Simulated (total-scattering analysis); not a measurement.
# Structure factor of glassy 74SiO₂–26MgO (mol %)

Glassy 74SiO₂–26MgO (mol %) at 300 K, in a periodic box of 600 atoms; classical molecular dynamics, Morse and Coulomb pair potential with partial charges (Pedone, Malavasi, Menziani, Cormack and Segre, J. Phys. Chem. B 110, 11780 (2006)). The density is 3.18 g/cm³, the mean pressure 10.1 GPa. All curves are averages over 8.4 ps. How it was made: 600 atoms placed at random at 2.35 g/cm³, melted at 4000 K for 8 ps, cooled at 100 K/ps. So fast a quench leaves no time for crystals.

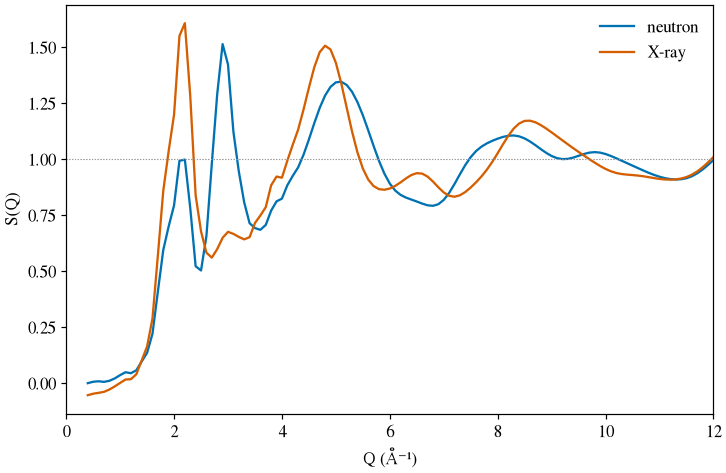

The X-ray curve is highest at Q = 2.16 Å⁻¹ (S ≈ 1.6), the neutron curve at 2.93 Å⁻¹ (S ≈ 1.5). The two differ because they weigh the pairs of atoms differently: Si–Si counts for 14 % with X-rays (at Q = 0, by the numbers of electrons) and 4 % with neutrons, O–O for 26 % and 48 %. A peak at 2.16 Å⁻¹, the first clear one of the X-ray curve, means a repeat length of 2π/2.16 = 2.91 Å. S(Q) may fall below zero in this (Faber–Ziman) form, because a smooth part from the difference between the atoms, ⟨f²⟩ − ⟨f⟩², is taken off first.

Unless a measurement is named, the values are calculated.

Cost of the run (LAMMPS, dynamics of 30121 steps in all, Mg19Si54O127, 600 atoms): 85 s of wall time on 1 thread of Intel Xeon Platinum 8488C (Sapphire Rapids), shared host.
